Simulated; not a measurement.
# Optical spectrum of Mg2Ge, level by level, part 2 of 2

How far do the settings move the optical read-outs of Mg2Ge? The cell comes from an older database entry, whose edges can differ from later determinations, mostly by under a per cent.

DFT, PBE, plane-wave PAW, default files, scalar-relativistic, independent-particle optical response without local fields.

So far, electronic dielectric constant ε∞, mean over x, y and z (by symmetry where fewer were run): step 2 (spectrum) 17.6; step 5 (cell volume +3.0 %, bands 81) 18.6.

The database entry behind the starting cell differs from later determinations by our own check (0.1 to 0.3 % short, probably kX units), so it need not match the best structure at ambient conditions.

## (7) Functional PBEsol

Against step 2, at the same geometry, the functional changes.

This step: DFT, PBEsol, plane-wave PAW, default files, scalar-relativistic, independent-particle optical response without local fields.

input.yaml reads:

```yaml
crystal:
  lattice:
    - [0.0, 3.189, 3.189]
    - [3.189, 0.0, 3.189]
    - [3.189, 3.189, 0.0]
  atoms:
    - { symbol: Ge, position: [0.0, 0.0, 0.0] }
    - { symbol: Mg, position: [0.75, 0.75, 0.75] }
    - { symbol: Mg, position: [0.25, 0.25, 0.25] }
kpoints:
  mp_grid: { grid: [8, 8, 8] }
scf:
  occupations: { method: fermi_dirac, width: 0.1 }
hamiltonian:
  xc: pbesol
  pseudopotentials: { kind: paw }
output:
  optics:
    e_range: [0, 25]
    de: 0.05
    sigma: 0.2
    drude_damping: 0.1
    nscf_kmesh: { grid: [11, 11, 11] }
    bands: auto
```

Total energies of two functionals don't compare.

The run is started by

```console
$ dft run input.yaml --threads 2 --pin off --max-ram 5120MiB --backend cpu --events-out ev --progress --plain --runs-dir out
```

Numbers of over 12 decimals in the logs are rounded to 6 here.

Output:

```text
[...]
Crystal: 3 atoms, lattice volume = 64.862 Å³
Basis set: ecut = 420 eV, 1243 PW (Γ)
Bands: 21, of which v1, the nominal top of the filled ones, is band 17 counted from 1 (16 counted from 0)
[...]
k-points: 29 of 512
[...]
SCF 1 converged in 8 iterations: F = -8078.451603 eV  dr2 = 2.89e-13
[...]
SCF converged after 8 iterations
Free energy (F): -8078.451603 eV
[...]
Fermi energy:    6.953575 eV
[...]
(head of the table of spectra)
# eps_inf(xx yy zz) = 17.952656 17.952656 17.952656
# eps_inf_bands = all
# eps_inf_summed_bands(xx yy zz) = 17.928944 17.928944 17.928944
# eps_inf_completed(xx yy zz) = 17.952656 17.952656 17.952656
# k_sum = mesh_cells
# eps2_relative_error = 0.0010
# eps_inf_relative_error = 0.0037
# smearing_carriers = left_out (output.optics.smearing_carriers)
# f_sum_n_eff(xx yy zz) = 15.544025 15.544025 15.544025 of n_electrons = 34.000000
# f_sum_n_eff_momentum_only(xx yy zz) = 9.462702 9.462702 9.462702
# n_bands = 80
# n_bands_set_by = photon_energy
# valid_up_to_ev = 47.530954
# evaluated_top_ev = 129.800000
# all_electron_strengths = true
# band_completion = completed
# lanczos_steps = 5
# wanted_up_to_ev = 35.035173
# change_inside_cells = 0.0001 (estimated)
```

Elapsed: 20 s, on 2 threads of Intel Xeon 6975P-C (Granite Rapids), shared host; peak memory 0.95 GiB.

This step gave:

* electronic dielectric constant ε∞, mean over x, y and z (by symmetry where fewer were run): 17.95
* absorption onset, first axis (α over 10⁴ cm⁻¹, or the direct gap if that lies higher): 1.154 eV
* main peak of Im epsilon, first axis: 2.686 eV
* centre of weight of the strongest loss peak in the window: 12.70 eV
* photocurrent from vertical transitions in a film 500 nm thick on a perfect mirror (two passes), AM1.5G, no front reflection, all carriers collected: 42.59 mA/cm²
* least direct gap on the mesh: 0.9972 eV
* bands summed: 80
* spectra valid up to: 47.53 eV
* electrons in the f-sum: 15.54

The gap is nearly closed at this step, so fixed occupations are doubtful.

The Im ε has structure finer than the step of the table below, so its rows give means over 2.5 eV, whole bins alone (the curve runs from 0 to 25 eV). Peaks (eV: height): base run 2.70: 56.5; functional PBEsol 2.70: 55.8.

The runs together. The Im ε by photon energy; means over each step:

```
photon energy (eV)  base run  functional PBEsol
               2.5      23.4               23.7
               5.0      5.75               5.67
               7.5     0.915              0.898
              10.0     0.245              0.243
              12.5     0.143              0.143
              15.0     0.130              0.130
              17.5    0.0711             0.0707
              20.0    0.0466             0.0463
              22.5    0.0202             0.0202
```

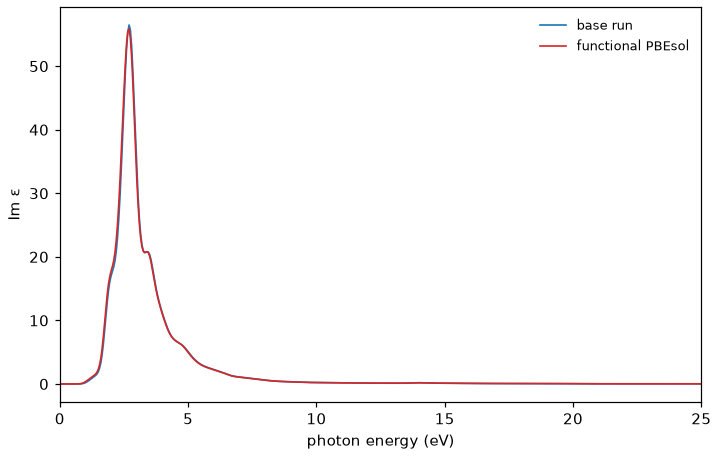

Im ε, plotted against photon energy.

ε∞ goes from 17.6 to 18.0, the least direct gap goes from 1.06 to 0.997 eV, the onset goes from 1.21 to 1.15 eV and the main peak goes from 2.70 to 2.69 eV, at about the same cost.

## (8) Runs side by side

Missteps, static runs and runs along another axis are left out of this table.

Times are for 2 threads of Intel Xeon 6975P-C (Granite Rapids), shared host. The runs compared:

```
no.                        run  least direct gap on the mesh (eV)  electronic dielectric constant ε∞, mean over x, y and z (by symmetry where fewer were run)  absorption onset, first axis (α over 10⁴ cm⁻¹, or the direct gap if that lies higher) (eV)  main peak of Im epsilon, first axis (eV)  time  memory (GiB)
  1                   spectrum                              1.061                                                                                       17.61                                                                                       1.213                                     2.705  20 s          0.94
  2             functional LDA                             0.9125                                                                                       18.54                                                                                       1.079                                     2.649  19 s          0.94
  3           strain, x +3.0 %                             0.8417                                                                                       18.57                                                                                       1.124                                     2.577  58 s           1.4
  4  bands for a narrow window                              1.061                                                                                       17.61                                                                                       1.213                                     2.705  11 s          0.79
  5          functional PBEsol                             0.9972                                                                                       17.95                                                                                       1.154                                     2.686  20 s          0.95
```

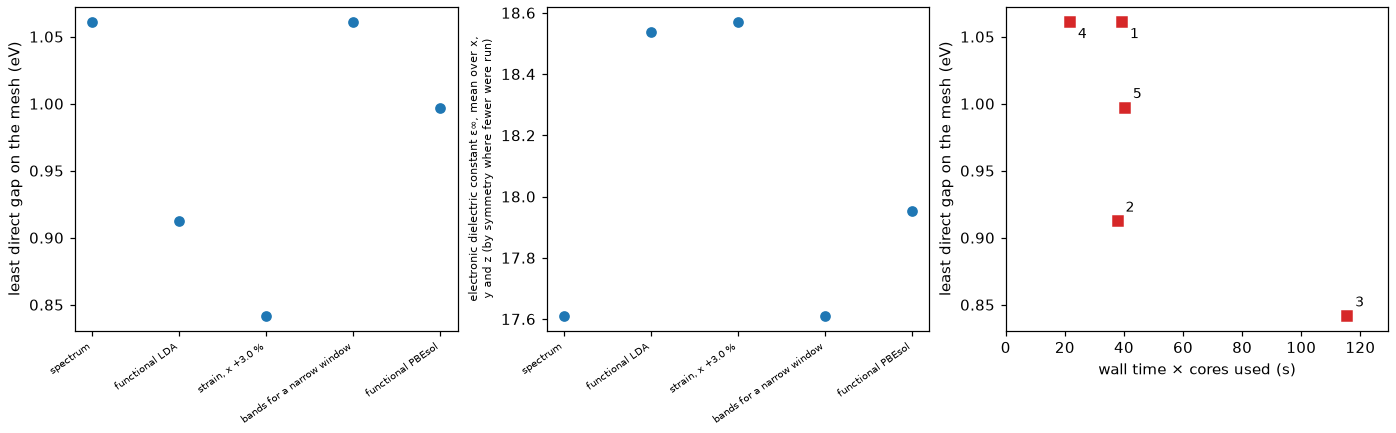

The series as plots; the last panel sets the first result against cost, with the runs numbered as in the table.

## (9) Summary of results

| Property | Result |
| --- | --- |
| electronic dielectric constant ε∞, mean over x, y and z (by symmetry where fewer were run) (independent particles) | 17.6 |
| absorption onset, first axis (α over 10⁴ cm⁻¹, or the direct gap if that lies higher) | 1.21 eV |
| main peak of Im epsilon, first axis | 2.70 eV |
| centre of weight of the strongest loss peak in the window, first axis | 12.7 eV |
| photocurrent from vertical transitions in a film 500 nm thick on a perfect mirror (two passes), AM1.5G, no front reflection, all carriers collected | 40.2 mA/cm² |

**Reading.** ε∞, missteps apart, moves most in “strain, x +3.0 %” (+5 %), “functional LDA” (+5 %) and “functional PBEsol” (+2 %). It changes by under 1 % in “bands for a narrow window”. The absorption coefficient passes 10⁴ cm⁻¹ at 1.21 eV, in the infrared, so it absorbs across the visible. Across the runs of step 8 the least direct gap on the mesh runs from 0.842 eV (strain, x +3.0 %) to 1.06 eV (spectrum), while the wall time spans a factor of 5.3. Excitons and phonon-assisted transitions are missing, and so are local fields; PBE gaps are as a rule too small, which pulls the onset down and ε∞ up. In the base run ε includes the program's bounded estimate of what the bands above those summed add.

[Logs are printed without paths, hosts, clocks, repeated set-up lines and the standing remarks that a program may print on its own settings, such as how far it seeks lower states.]

[Hosts, paths, dates, database ids (printed as entryN), source tags and the programs' standing remarks are cut or masked in the printed files.]
